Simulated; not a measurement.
**Run report: ZrIr₃, single-point calculation**

ZrIr₃ (Pm-3m, 8 atoms in the cell), computed with DFT PBE, scalar-relativistic, plane waves, PAW, no spin polarisation.

The structure derives from an entry of the Crystallography Open Database. It belongs to a series of runs on one base structure; here: the host in the larger cell, on the changed cell's mesh.

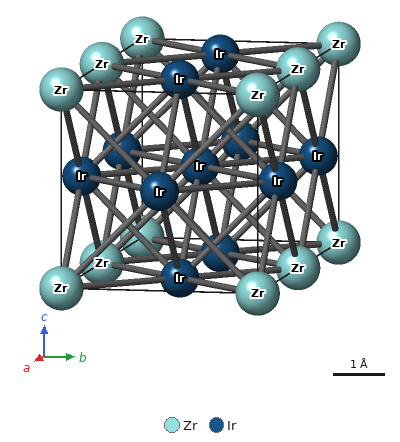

Fig. 1: The structure (ball-and-stick view of the cell of the calculation, seen slightly off an axis). Near neighbours in the crystal (not all of them lie inside the picture): Zr has 12 Ir at 2.81 Å; Ir has 8 Ir at 2.81 Å and 4 Zr at 2.81 Å.

## Input file
```yaml
crystal:
  lattice:
    - [7.9544266688, 0.0, 0.0]
    - [0.0, 3.9772133344, 0.0]
    - [0.0, 0.0, 3.9772133344]
  atoms:
    - { symbol: Zr, position: [0.5, 0.0, 0.0] }
    - { symbol: Zr, position: [0.0, 0.0, 0.0] }
    - { symbol: Ir, position: [0.0, 0.5, 0.5] }
    - { symbol: Ir, position: [0.5, 0.5, 0.5] }
    - { symbol: Ir, position: [0.25, 0.0, 0.5] }
    - { symbol: Ir, position: [0.75, 0.0, 0.5] }
    - { symbol: Ir, position: [0.25, 0.5, 0.0] }
    - { symbol: Ir, position: [0.75, 0.5, 0.0] }
basis:
  ecutwfc: 420
kpoints:
  mp_grid: { grid: [4, 8, 8] }
hamiltonian:
  xc: pbe
scf:
  occupations: { method: gaussian, width: 0.1 }
output:
  forces: true
  stress: true
  eigenvalues: true
```

Run on 2 threads of Intel Xeon (Sapphire Rapids), 16 GiB of memory available, shared host.

Command:
```bash
dft run input.yaml --threads 2 --pin off --max-ram 5120MiB --backend cpu --events-out ev --progress --plain --runs-dir out
```

## Output
```
Engine: dft, x86_64-unknown-linux-gnu
Pseudopotentials: kind: paw
Pseudopotential: Zr, paw, valence charge 12, recommended cutoff 420 eV (normal), Zr.paw
Pseudopotential: Ir, paw, valence charge 17, recommended cutoff 420 eV (normal), Ir.paw
Functional definition: PBE
  parameter kappa = 0.804
  parameter beta = 0.06672455060314922
  exchange = pbe_x(kappa = kappa, mu = beta*pi^2/3)
  correlation = pbe_c(beta = beta)
Crystal: 8 atoms, lattice volume = 125.825 Å³
Basis set: ecut = 420 eV, 2459 PW (Γ), exchange–correlation on 108×54×54 points (8 copies of the dense FFT grid, shifted against one another)
Bands: 76, of which v1, the nominal top of the filled ones, is band 63 counted from 1 (62 counted from 0)
Symmetry: 32 space group operations
Space group: Pm-3m (ITA 221), of the structure as read, at distance tolerance 5.0e-5 Å
k-points: 45 of 256
Non-local potential: Zr, projectors of the file, l = 0: 3, l = 1: 2, l = 2: 2, l = 3: 2
Non-local potential: Ir, projectors of the file, l = 0: 3, l = 1: 2, l = 2: 2, l = 3: 1
PAW form: soft (Blöchl's): semilocal exchange-correlation on the pseudo side does not see the compensation charge
PAW one-centre angular grid: Zr, 590 points (default); XC on 64 Gauss nodes
PAW one-centre angular grid: Ir, 590 points (default); XC on 64 Gauss nodes
Initial density: superposition of atomic densities (neutral atoms: chi_scale 0, normalization atom), corrected by the library's trained network
Initial wavefunctions: pseudopotential atomic-orbital guess
Functional: x = pbe(κ = 0.804, μ = 0.2195149727645171), c = pbe(β = 0.06672455060314922)
SCF iter   1: F=—  HF=-79985.431812 eV  |F-HF|=—  |Δ(HF+E_count)|=         —  Δρ=6.84e-3  dr2=4.43e-2  ethr=1.77e-3  ⟨swp⟩=4.8  Hψ=10388  notcnv=0  defer=4
preconditioner: auto → Kerker (q_TF=auto, 2.729 Å⁻¹)  [metal: Δε(μ)=0.032 eV  Ē_g=9.540 eV  σ=0.100 eV  W_gap=0.18  n_scr=38 (ndim 8)  ℏωp=28.5 eV  f_vac=0.000  D(μ)=6.15/eV (n_scr^D=54)]
SCF iter   2: F=—  HF=-79985.430741 eV  |F-HF|=—  |Δ(HF+E_count)|=   1.07e-3  Δρ=3.32e-3  dr2=1.13e-2  ethr=3.52e-5  ⟨swp⟩=2.0  Hψ=4681  notcnv=0  defer=20
SCF iter   3: F=—  HF=-79985.430024 eV  |F-HF|=—  |Δ(HF+E_count)|=   7.17e-4  Δρ=4.12e-4  dr2=2.11e-4  ethr=9.00e-6  ⟨swp⟩=2.0  Hψ=4184  notcnv=0  defer=20
SCF iter   4: F=—  HF=-79985.430025 eV  |F-HF|=—  |Δ(HF+E_count)|=   1.37e-6  Δρ=6.80e-5  dr2=4.55e-6  ethr=1.67e-7  ⟨swp⟩=2.0  Hψ=4474  notcnv=0  defer=20
SCF iter   5: F=—  HF=-79985.430147 eV  |F-HF|=—  |Δ(HF+E_count)|=   1.21e-4  Δρ=1.69e-5  dr2=4.83e-7  ethr=3.61e-9  ⟨swp⟩=2.0  Hψ=4619  notcnv=0  defer=20
SCF iter   6: F=-79985.430146 eV  HF=-79985.430147 eV  |F-HF|=2.84e-9  |Δ(HF+E_count)|=   7.18e-8  Δρ=4.09e-6  dr2=1.76e-8  ethr=7.94e-11  ⟨swp⟩=7.5  Hψ=12600  notcnv=0
SCF 1 converged in 6 iterations: F = -79985.430146 eV  dr2 = 1.76e-8
  greatest PAW one-centre occupation: 1.000 electrons in one spin orbital (limit 2), on the Ir atom at site 7 (counted from 0), in its partial waves of l = 0
```

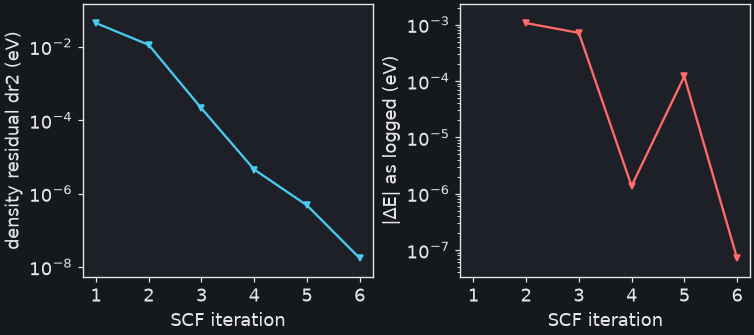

Fig. 2: Convergence of the self-consistent field: density residual dr2 and size of the energy change against the SCF iteration. The residual falls at every step.

```
SCF converged after 6 iterations
Free energy (F): -79985.430146 eV
Harris-Foulkes:  -79985.430147 eV  (|F-HF|=2.84e-9)
Internal energy: -79985.398186 eV  (E = F + TS)
E sigma→0 (E₀):  -79985.414166 eV
Entropy (-TS):   -0.031961 eV (-3.995 meV/atom)
Fermi energy:    21.906103 eV
--- Per-component energies (eV) ---
  E_band       = -796.620916
  E_kinetic    = 4407.982981
  E_local      = -8301.600066  (includes V_loc(G=0)·N_el)
  E_nonlocal   = 593.930323
  E_hartree    = 3121.021495
  E_xc         = -1934.865743
  E_vxc        = -2187.305442  (∫ρ·V_xc dr)
  E_paw        = -61247.789533  (= ΣΔE_a)
  E_vpaw       = -1551.672481  (= ΣTr[D̂ρ^β])
  E_aug_tail   = 0.000421  (compensation charges beyond the density's cutoff)
  E_ewald      = -16624.078063
  E_smearing   = -0.031961  (= −TS)
  E_closure    = 0.000000  (closes the sum)
  Σ components = -79985.430146   (vs F -79985.430146, Δ=0.00e0)
--- Forces (eV/Å), atoms counted from 1 ---
  atom   1  Zr     0.00000000    -0.00000000     0.00000000
  atom   2  Zr     0.00000000     0.00000000     0.00000000
  atom   3  Ir     0.00000000     0.00000000     0.00000000
  atom   4  Ir    -0.00000000     0.00000000     0.00000000
  atom   5  Ir     0.00000000     0.00000000     0.00000000
  atom   6  Ir     0.00000000     0.00000000     0.00000000
  atom   7  Ir     0.00000000     0.00000000     0.00000000
  atom   8  Ir     0.00000000     0.00000000     0.00000000
  max |Σ_I F_I| component: 1.66e-29 eV/Å
--- Stress (GPa, compression-positive) ---
       -0.098583       0.000000      -0.000000
        0.000000      -0.098583       0.000000
       -0.000000       0.000000      -0.098583
  P = ⅓ Tr σ = -0.0986 GPa (-0.986 kbar)
--- Band table (eV; the first three rows and the last of 45) ---
  k-point 0: bands = ["-69.9655", "-69.9521", "-69.9387", "-69.9253", "-69.9253", "-69.9253", "-27.0232", "-27.0232", "-27.0232", "-26.9563", "-26.9563", "-26.9299", "-26.8491", "-26.8076", "-26.8076", "-26.7820", "-26.7774", "-26.7774", "-26.7774", "-26.6934", "-26.6934", "-26.6556", "-26.6556", "-26.6556", "-26.3175", "-26.2181", "-4.5275", "-4.4238", "-4.4238", "-4.4015", "-4.4015", "-4.4015", "13.0222", "15.4174", "15.8184", "15.8184", "16.0263", "16.2808", "16.4165", "16.4165", "16.4165", "17.2429", "17.3441", "17.5744", "18.3463", "18.5167", "18.5167", "18.8145", "18.8145", "19.7002", "19.7002", "19.7002", "19.8723", "20.2858", "20.7313", "20.8614", "20.8614", "21.8689", "21.8689", "22.2063", "23.1311", "23.5372", "23.5372", "23.6879", "23.6879", "23.6879", "23.6926", "24.8139", "24.8552", "24.8552", "24.8552", "25.1148", "26.1135", "26.1135", "27.5128", "27.6767"]
  k-point 1: bands = ["-69.9641", "-69.9510", "-69.9387", "-69.9267", "-69.9263", "-69.9253", "-27.0157", "-27.0153", "-27.0153", "-26.9656", "-26.9522", "-26.9466", "-26.8409", "-26.8212", "-26.8074", "-26.7798", "-26.7798", "-26.7781", "-26.7439", "-26.7033", "-26.6935", "-26.6817", "-26.6613", "-26.6613", "-26.2991", "-26.2201", "-4.5218", "-4.4334", "-4.4267", "-4.4202", "-4.4047", "-4.4047", "13.2415", "15.5703", "15.9412", "15.9967", "16.1645", "16.4242", "16.5029", "16.5651", "16.5651", "17.3663", "17.4239", "17.6832", "18.4133", "18.4465", "18.5461", "18.5781", "18.8210", "19.5483", "19.7732", "19.8007", "19.8007", "20.0084", "20.8408", "20.8738", "21.1559", "21.6794", "21.8524", "21.8930", "22.7135", "22.7135", "22.9128", "22.9369", "23.6886", "23.7870", "23.9079", "24.0533", "24.9075", "25.0963", "25.2188", "25.2188", "25.9598", "26.2075", "26.8871", "27.6470"]
  k-point 2: bands = ["-69.9604", "-69.9481", "-69.9387", "-69.9304", "-69.9292", "-69.9253", "-26.9955", "-26.9943", "-26.9943", "-26.9931", "-26.9838", "-26.9192", "-26.8260", "-26.8213", "-26.8071", "-26.7875", "-26.7875", "-26.7797", "-26.7422", "-26.7314", "-26.6955", "-26.6931", "-26.6750", "-26.6750", "-26.2615", "-26.2247", "-4.5082", "-4.4650", "-4.4565", "-4.4337", "-4.4126", "-4.4126", "13.8661", "15.9984", "16.2212", "16.4985", "16.5532", "16.7503", "16.7637", "17.0035", "17.0035", "17.6423", "17.6936", "17.8917", "18.1632", "18.4587", "18.5672", "18.6302", "18.8313", "19.1472", "19.4850", "19.6716", "20.0503", "20.0503", "20.8933", "20.9327", "21.1601", "21.2237", "21.3506", "21.3506", "21.4127", "21.8765", "22.0172", "22.1669", "22.3441", "23.6903", "24.2518", "24.4576", "24.7379", "24.7379", "24.7598", "25.3202", "25.5909", "25.7279", "25.7837", "27.5844"]
  k-point 44: bands = ["-69.9386", "-69.9386", "-69.9386", "-69.9386", "-69.9386", "-69.9386", "-27.0978", "-27.0978", "-27.0088", "-27.0088", "-26.9234", "-26.9234", "-26.9234", "-26.9234", "-26.7500", "-26.7500", "-26.6964", "-26.6964", "-26.6964", "-26.6964", "-26.6908", "-26.6908", "-26.6501", "-26.6501", "-26.2681", "-26.2681", "-4.4693", "-4.4693", "-4.4693", "-4.4693", "-4.4466", "-4.4466", "16.0658", "16.0658", "16.0891", "16.0891", "16.0891", "16.0891", "17.0702", "17.0702", "18.7444", "18.7444", "18.7444", "18.7444", "19.2661", "19.2661", "19.3857", "19.3857", "19.8373", "19.8373", "19.8373", "19.8373", "19.8479", "19.8479", "20.0567", "20.0567", "20.6314", "20.6314", "20.7290", "20.7290", "20.7290", "20.7290", "21.3925", "21.3925", "22.4219", "22.4219", "24.6634", "24.6634", "24.6634", "24.6634", "25.0378", "25.0378", "25.0378", "25.0378", "25.7901", "25.7901"]
```

## Results in brief

```tsv
quantity	value
outcome	converged
space group (tolerance 0.01 Å)	Pm-3m (221)
electrons treated	126
free energy	−79985.4301 eV
Fermi energy	21.906 eV
gap on the k-point mesh	none (metallic)
pressure	−0.10 GPa
largest force (length of the vector)	under 0.001 eV/Å
wall time	6.6 s (CPU time 13 s)
peak memory	0.69 GiB
```

## Remarks

Spin–orbit coupling is left out, which matters for Ir.
